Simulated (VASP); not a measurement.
# Sb on the Te site in Ge2Sb2Te5, part 5 of 9

Wanted: what Sb on the Te site costs in Ge2Sb2Te5 and how the lattice relaxes round it. The start is a computed cell from the Materials Project.

VASP 6.6.1, plane waves and PAW; the level of theory is named at each step.

So far. Step 2 (Relaxing the host crystal): The run ended after 29 ionic steps, 0.086 eV below its first step, once forces and stress met EDIFFG = -0.03. Step 4 (The perfect supercell): The perfect cell has a gap of 0.55 eV on this mesh, with its valence-band top at 5.617 eV, and charged states follow.

## Step 5: Reference Sb

This step: r2SCAN; plane waves and PAW (Sb) (VASP 6.6.1).

System of this step: Sb. Symmetry: R-3m, No. 166, trigonal system. The conventional cell has a = 4.345 Å, b = 4.345 Å, c = 11.243 Å, α = 90.00°, β = 90.00°, γ = 120.00°. Nearest to Sb lie 3 Sb at 2.92 Å.

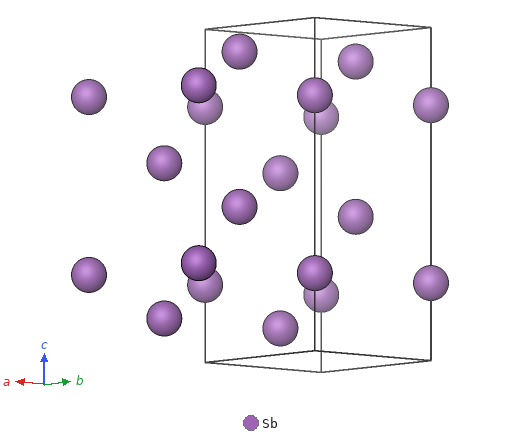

The cell of this step (antimony purple). 2×1×1 conventional cells are drawn. Some periodic images of atoms are drawn too.

The reference for Sb is its crystal, relaxed at the cutoff of the large cell.

Contents of INCAR:

```
SYSTEM = Sb
PREC = Normal
ENCUT = 300
EDIFF = 1E-05
NELM = 120
ISMEAR = 0
SIGMA = 0.1
LREAL = Auto
ALGO = Normal
METAGGA = R2SCAN
LASPH = .TRUE.
NBANDS = 11
LORBIT = 11
LWAVE = .FALSE.
LCHARG = .FALSE.
KPAR = 4
IBRION = 2
NSW = 25
ISIF = 3
EDIFFG = -0.02
POTIM = 0.4
```

Contents of POSCAR:

```
Sb
1.0
    3.9521431270     -2.1727090702      0.0000000000
    3.9521431270      2.1727090702      0.0000000000
    2.7576862078      0.0000000000      3.5686505544
Sb
2
Direct
    0.7670000000      0.7670000000      0.7670000000
    0.2330000000      0.2330000000      0.2330000000
```

Contents of KPOINTS:

```
Automatic mesh
0
Gamma
8 8 8
0 0 0
```

Potentials, in the order of the species: Sb (PBE family, release 64).

On the command line:

```bash
$ mpirun -np 4 vasp_std
```

The log of the run:

```text
[banner, memory and clock lines left out]
running    4 mpi-ranks, on    1 nodes
 distrk:  each k-point on    1 cores,    4 groups
 distr:  one band on    1 cores,    1 groups

 POSCAR found type information on POSCAR Sb
 POSCAR found :  1 types and       2 ions
|                                                                             |
|               ----> ADVICE to this user running VASP <----                  |
|                                                                             |
|     You have a (more or less) 'small supercell' and for smaller cells       |
|     it is recommended to use the reciprocal-space projection scheme!        |
|     The real-space optimization is not efficient for small cells and it     |
|     is also less accurate ...                                               |
|     Therefore, set LREAL=.FALSE. in the INCAR file.                         |
|                                                                             |

 [... a notice as in an earlier step ...]

 LDA part: xc-table for (None), standard interpolation
 POSCAR, INCAR and KPOINTS ok, starting setup
 FFT: planning ... GRIDC
 FFT: planning ... GRID_SOFT
 FFT: planning ... GRID
 WAVECAR not read
 entering main loop
       N       E                     dE             d eps       ncg     rms          rms(c)
DAV:   1    -0.201496751160E+02   -0.20150E+02   -0.27777E+03  1430   0.476E+02
DAV:   2    -0.513524343914E+02   -0.31203E+02   -0.30094E+02  1935   0.964E+01
DAV:   3    -0.526177046720E+02   -0.12653E+01   -0.12587E+01  1712   0.213E+01
DAV:   4    -0.526270691604E+02   -0.93645E-02   -0.93638E-02  1589   0.227E+00
DAV:   5    -0.526271643900E+02   -0.95230E-04   -0.95229E-04  1649   0.236E-01    0.260E+00
DAV:   6    -0.513741865951E+02    0.12530E+01   -0.20348E-01  1526   0.304E+00    0.191E+00
DAV:   7    -0.513883144129E+02   -0.14128E-01   -0.29548E-02  1616   0.120E+00    0.660E-01
DAV:   8    -0.513884134577E+02   -0.99045E-04   -0.20730E-03  1535   0.320E-01    0.424E-02
DAV:   9    -0.513884448186E+02   -0.31361E-04   -0.12243E-04  1628   0.752E-02    0.122E-02
DAV:  10    -0.513884469784E+02   -0.21598E-05   -0.67431E-06   919   0.178E-02
   1 F= -.51388447E+02 E0= -.51387527E+02  d E =-.513884E+02
 curvature:   0.00 expect dE= 0.000E+00 dE for cont linesearch  0.000E+00
 trial: gam= 0.00000 g(F)=  0.356E-03 g(S)=  0.759E-02 ort = 0.000E+00 (trialstep = 0.100E+01)
 search vector abs. value=  0.795E-02
 bond charge predicted
       N       E                     dE             d eps       ncg     rms          rms(c)
DAV:   1    -0.513928350051E+02   -0.43902E-02   -0.14459E-01  1481   0.175E+00    0.291E-01
DAV:   2    -0.513915120967E+02    0.13229E-02   -0.38195E-03  1532   0.404E-01    0.189E-01
DAV:   3    -0.513904011322E+02    0.11110E-02   -0.22486E-03  1451   0.234E-01    0.223E-02
DAV:   4    -0.513903960821E+02    0.50501E-05   -0.55112E-05  1679   0.549E-02
   2 F= -.51390396E+02 E0= -.51389395E+02  d E =-.194910E-02
[... from here on, the cycles between the ionic steps are left out ...]
   3 F= -.51390964E+02 E0= -.51389985E+02  d E =-.251668E-02
   4 F= -.51391265E+02 E0= -.51390268E+02  d E =-.301451E-03
   5 F= -.51391889E+02 E0= -.51390862E+02  d E =-.925652E-03
   6 F= -.51392613E+02 E0= -.51391664E+02  d E =-.164966E-02
   7 F= -.51392606E+02 E0= -.51391700E+02  d E =-.164198E-02
   8 F= -.51392633E+02 E0= -.51391703E+02  d E =-.166959E-02
   9 F= -.51392751E+02 E0= -.51391836E+02  d E =-.118102E-03
  10 F= -.51392908E+02 E0= -.51392049E+02  d E =-.275029E-03
  11 F= -.51392910E+02 E0= -.51392054E+02  d E =-.276308E-03
  12 F= -.51392981E+02 E0= -.51392124E+02  d E =-.710079E-04
  13 F= -.51393132E+02 E0= -.51392266E+02  d E =-.222157E-03
  14 F= -.51393199E+02 E0= -.51392300E+02  d E =-.289375E-03
  15 F= -.51393212E+02 E0= -.51392319E+02  d E =-.302384E-03
  16 F= -.51393250E+02 E0= -.51392356E+02  d E =-.382755E-04
 ZBRENT: can't locate minimum, use default step
 trial-energy change:   -0.000038  1 .order   -0.000039   -0.000044   -0.000034
 step:   1.5917(harm=  1.6971)  dis= 0.00206  next Energy=   -51.393306 (dE=-0.939E-04)
 bond charge predicted
       N       E                     dE             d eps       ncg     rms          rms(c)
DAV:   1    -0.513932579189E+02   -0.71725E-05   -0.18471E-03  1614   0.255E-01    0.219E-02
DAV:   2    -0.513932599269E+02   -0.20080E-05   -0.98221E-05  1544   0.619E-02
  17 F= -.51393260E+02 E0= -.51392353E+02  d E =-.479774E-04
 curvature:  -1.14 expect dE=-0.308E-04 dE for cont linesearch -0.423E-05
 trial: gam= 0.00000 g(F)=  0.591E-06 g(S)=  0.265E-04 ort =-0.236E-04 (trialstep = 0.637E+00)
 search vector abs. value=  0.271E-04
 reached required accuracy - stopping structural energy minimisation
```

It took 61 s on 4 MPI ranks of AMD EPYC 9R45, shared host; peak memory 0.47 GiB.

Parts of OUTCAR (step 5):

```text
   k-points           NKPTS =     65   k-points in BZ     NKDIM =     65   number of bands    NBANDS=     11

   ENCUT  =  300.0 eV  22.05 Ry    4.70 a.u.   6.37  6.37  6.37*2*pi/ulx,y,z

   NELECT =      10.0000    total number of electrons

 E-fermi :   6.9136

 k-point     1 :       0.0000    0.0000    0.0000
  band No.  band energies     occupation
      1      -6.3084      2.00000
      2       1.7373      2.00000
      3       4.5423      2.00000
      4       4.8359      2.00000
      5       4.8359      2.00000
      6       8.7459      0.00000
      7       9.4381      0.00000
      8       9.4381      0.00000
      9      12.2985      0.00000
     10      12.2985      0.00000
    ...

  Total        0.0319411      0.0096688      0.0121639      0.0000000      0.0000000      0.0074548
  in kB        0.8138571      0.2463590      0.3099356      0.0000000      0.0000000      0.1899463
  external PRESSURE =       0.4567173 kB  Pullay stress =       0.0000000 kB

 POSITION                                       TOTAL-FORCE (eV/Angst)
 -----------------------------------------------------------------------------------
      8.39996     -0.00000      2.81154         0.002623     -0.000000      0.000878
      2.53830     -0.00000      0.84959        -0.002623      0.000000     -0.000878
 -----------------------------------------------------------------------------------
    total drift:                                0.000000     -0.000000      0.000000

  FREE ENERGIE OF THE ION-ELECTRON SYSTEM (eV)
  ---------------------------------------------------
  free  energy   TOTEN  =       -51.3932599269 eV

  energy  without entropy=      -51.3914452380  energy(sigma->0) =      -51.39235258

[... 2 parts as in an earlier step ...]

[... 14 further parts left out ...]
```

The k-mesh is coarse for a metal.

The steps of the relaxation:

| step | energy less that of the first step (eV) | largest force (eV/Å) | pressure (GPa) | volume (Å³) |
| --- | --- | --- | --- | --- |
| 1 | 0.0000 | 0.0679 | 0.94 | 61.29 |
| 2 | -0.0019 | 0.0739 | -0.35 | 62.57 |
| 3 | -0.0025 | 0.0231 | -0.01 | 62.13 |
| 4 | -0.0028 | 0.0371 | 0.01 | 62.17 |
| 5 | -0.0034 | 0.0622 | 0.14 | 62.26 |
| 6 | -0.0042 | 0.0245 | 0.35 | 62.45 |
| 7 | -0.0042 | 0.0178 | 0.38 | 62.51 |
| 8 | -0.0042 | 0.0216 | 0.37 | 62.48 |
| 9 | -0.0043 | 0.0184 | 0.38 | 62.54 |
| 10 | -0.0045 | 0.0279 | 0.18 | 62.75 |
| 11 | -0.0045 | 0.0263 | 0.17 | 62.77 |
| 12 | -0.0045 | 0.0303 | 0.15 | 62.79 |
| 13 | -0.0047 | 0.0349 | 0.09 | 62.85 |
| 14 | -0.0048 | 0.0367 | -0.07 | 62.99 |
| 15 | -0.0048 | 0.0336 | -0.06 | 62.95 |
| 16 | -0.0048 | 0.0293 | -0.02 | 62.93 |
| 17 | -0.0048 | 0.0028 | 0.05 | 62.88 |

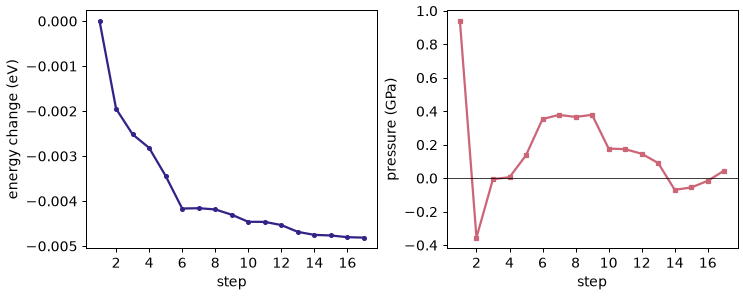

Energy and pressure along the relaxation.

| conventional cell, symmetrised | before | after | change |
| --- | --- | --- | --- |
| a (Å) | 4.345 | 4.346 | +0.0 % |
| b (Å) | 4.345 | 4.346 | +0.0 % |
| c (Å) | 11.243 | 11.535 | +2.6 % |
| volume (Å³/atom) | 30.64 | 31.44 | +2.6 % |

The atoms that moved most (Å, as changes of fractional coordinates times the final cell):

| atom | dx | dy | dz | length |
| --- | --- | --- | --- | --- |
| Sb1 | 0.010 | 0.000 | 0.003 | 0.011 |
| Sb2 | -0.010 | 0.000 | -0.003 | 0.011 |

The relaxed structure:

```
Sb
1.0
     4.04425   -2.17279    0.03078
     4.04425    2.17279    0.03078
     2.84975    0.00000    3.59957
Sb
2
Direct
  0.76794 0.76794 0.76794
  0.23206 0.23206 0.23206
```

This step gave:

- electronic cycles: 57
- electrons: 10
- free energy (TOTEN): -51.3933 eV
- energy at zero smearing: -51.3924 eV
- Fermi energy: 6.914 eV
- metallic: yes

The run ended after 17 ionic steps, 0.005 eV below its first step, once forces and stress met EDIFFG = -0.02.

Energy at zero smearing: -51.39235 eV.

## Step 6: Reference Te

This step: r2SCAN; plane waves and PAW (Te) (VASP 6.6.1).

System of this step: Te. Symmetry: P3_121, No. 152, trigonal system. The conventional cell has a = 4.601 Å, b = 4.601 Å, c = 5.900 Å, α = 90.00°, β = 90.00°, γ = 120.00°. Nearest to Te lie 2 Te at 2.84 Å.

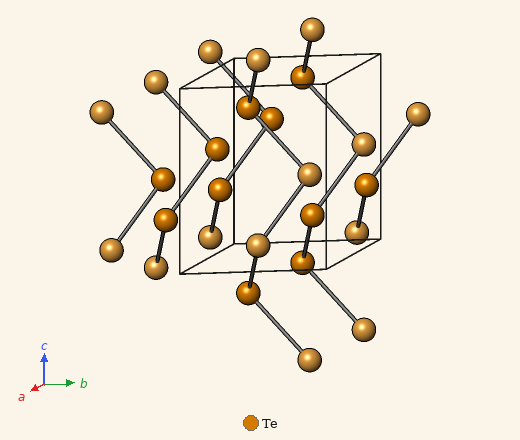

The cell of this step (tellurium orange). 2×1×1 cells are drawn. Some periodic images of atoms are drawn too.

The reference for Te is its crystal, relaxed at the cutoff of the large cell.

INCAR: that of step 5 with these lines changed.

```diff
@@ -1,2 +1,2 @@
-SYSTEM = Sb
+SYSTEM = Te
 PREC = Normal
@@ -11,3 +11,3 @@
 LASPH = .TRUE.
-NBANDS = 11
+NBANDS = 15
 LORBIT = 11
```

Contents of POSCAR:

```
Te
1.0
    4.6013525159      0.0000000000      0.0000000000
   -2.3006762580      3.9848881706      0.0000000000
    0.0000000000      0.0000000000      5.9000620010
Te
3
Direct
    0.2566971700      0.0000000000      0.3333333300
    0.0000000000      0.2566971700      0.6666666700
    0.7433028300      0.7433028300      0.0000000000
```

Contents of KPOINTS:

```
Automatic mesh
0
Gamma
7 7 5
0 0 0
```

Potentials, in the order of the species: Te (PBE family, release 64).

On the command line:

```bash
$ mpirun -np 4 vasp_std
```

The log of the run:

```text
[banner, memory and clock lines left out]
running    4 mpi-ranks, on    1 nodes
 distrk:  each k-point on    1 cores,    4 groups
 distr:  one band on    1 cores,    1 groups

 POSCAR found type information on POSCAR Te
 POSCAR found :  1 types and       3 ions
 [... a notice as in an earlier step ...]

 [... a notice as in an earlier step ...]

 LDA part: xc-table for (None), standard interpolation
 POSCAR, INCAR and KPOINTS ok, starting setup
 FFT: planning ... GRIDC
 FFT: planning ... GRID_SOFT
 FFT: planning ... GRID
 WAVECAR not read
 entering main loop
       N       E                     dE             d eps       ncg     rms          rms(c)
DAV:   1    -0.134004997884E+02   -0.13400E+02   -0.48060E+03   960   0.626E+02
DAV:   2    -0.759720572566E+02   -0.62572E+02   -0.59822E+02  1290   0.121E+02
DAV:   3    -0.792678014273E+02   -0.32957E+01   -0.32860E+01  1142   0.319E+01
DAV:   4    -0.793200848870E+02   -0.52283E-01   -0.52280E-01  1468   0.482E+00
DAV:   5    -0.793204221718E+02   -0.33728E-03   -0.33728E-03  1177   0.305E-01    0.953E+00
DAV:   6    -0.762145183696E+02    0.31059E+01   -0.50616E-01  1016   0.495E+00    0.711E+00
DAV:   7    -0.762403171593E+02   -0.25799E-01   -0.10757E-01  1254   0.219E+00    0.237E+00
DAV:   8    -0.762365430812E+02    0.37741E-02   -0.17253E-02  1100   0.787E-01    0.169E-01
DAV:   9    -0.762366669775E+02   -0.12390E-03   -0.73556E-04  1345   0.162E-01    0.107E-01
DAV:  10    -0.762368799731E+02   -0.21300E-03   -0.20165E-04  1107   0.102E-01    0.487E-02
DAV:  11    -0.762369101613E+02   -0.30188E-04   -0.62764E-05  1226   0.547E-02    0.158E-02
DAV:  12    -0.762369107061E+02   -0.54480E-06   -0.46572E-06   606   0.137E-02
   1 F= -.76236911E+02 E0= -.76236911E+02  d E =-.762369E+02
 curvature:   0.00 expect dE= 0.000E+00 dE for cont linesearch  0.000E+00
 trial: gam= 0.00000 g(F)=  0.449E-05 g(S)=  0.585E-04 ort = 0.000E+00 (trialstep = 0.100E+01)
 search vector abs. value=  0.630E-04
 reached required accuracy - stopping structural energy minimisation
```

Run time: 9.4 s. Hardware: 4 MPI ranks; peak memory 0.47 GiB; 35 s of CPU time.

From OUTCAR (step 6):

```text
   k-points           NKPTS =     32   k-points in BZ     NKDIM =     32   number of bands    NBANDS=     15

   ENCUT  =  300.0 eV  22.05 Ry    4.70 a.u.   6.50  6.50  8.33*2*pi/ulx,y,z

   NELECT =      18.0000    total number of electrons

 E-fermi :   5.3379

 k-point     1 :       0.0000    0.0000    0.0000
  band No.  band energies     occupation
    ...
      5       2.0768      2.00000
      6       2.0769      2.00000
      7       3.3554      2.00000
      8       3.3554      2.00000
      9       4.3395      2.00000
     10       6.2523      0.00000
     11       6.2523      0.00000
     12       6.7743      0.00000
     13      10.4731      0.00000
     14      10.4732      0.00000
    ...

  Total       -0.0444167     -0.0444167      0.0245256      0.0000000      0.0000000      0.0000000
  in kB       -0.6578079     -0.6578079      0.3632217      0.0000000      0.0000000      0.0000000
  external PRESSURE =      -0.3174647 kB  Pullay stress =       0.0000000 kB

 POSITION                                       TOTAL-FORCE (eV/Angst)
 -----------------------------------------------------------------------------------
      1.18115      0.00000      1.96669        -0.006229      0.000000      0.000000
     -0.59058      1.02291      3.93337         0.003115     -0.005395     -0.000000
      1.71010      2.96198      0.00000         0.003115      0.005395     -0.000000
 -----------------------------------------------------------------------------------
    total drift:                                0.000015      0.000018     -0.000000

  FREE ENERGIE OF THE ION-ELECTRON SYSTEM (eV)
  ---------------------------------------------------
  free  energy   TOTEN  =       -76.2369107061 eV

  energy  without entropy=      -76.2369107061  energy(sigma->0) =      -76.23691071

[... 1 part as in an earlier step ...]

[... 15 further parts left out ...]
```

CONTCAR:

```
Te
   1.00000000000000
     4.6013525159000004    0.0000000000000000    0.0000000000000000
    -2.3006762580000002    3.9848881706000001    0.0000000000000000
     0.0000000000000000    0.0000000000000000    5.9000620010000002
  Te
     3
Direct
     0.2566971700000025    0.0000000000000000    0.3333333300000021
     0.0000000000000000    0.2566971700000025    0.6666666699999979
     0.7433028299999975    0.7433028299999975    0.0000000000000000
```

The run keeps the 6 symmetry operations of its start, so it cannot find a distortion of lower symmetry.

Little changed from the start: no atom moved by 0.005 Å and no cell edge by 0.1 %.

This step gave:

| Item | Value |
| --- | --- |
| electronic cycles | 12 |
| electrons | 18 |
| free energy (TOTEN) | -76.2369 eV |
| Fermi energy | 5.338 eV |
| metallic | no |
| gap on the k-mesh | 0.9301 eV |
| least direct gap on the k-mesh | 1.080 eV |

The start already met the threshold, so nothing moved, which says little where the restoring forces are soft.

Energy at zero smearing: -76.23691 eV.

(Continued in part 6 of 9.)

[Lines on the potential files, build, host, timing and source positions are cut from VASP's logs without a mark.]

[Logs are printed without paths, hosts, clocks, repeated set-up lines and the standing remarks that a program may print on its own settings, such as how far it seeks lower states.]

[Hosts, paths, dates, database ids (printed as entryN), source tags and the programs' standing remarks are cut or masked in the printed files.]

[Runs that stopped without an error message from VASP are left out.]

[In band tables of VASP the shares of atoms and orbitals are scaled to a sum of 1 inside the atoms' spheres.]
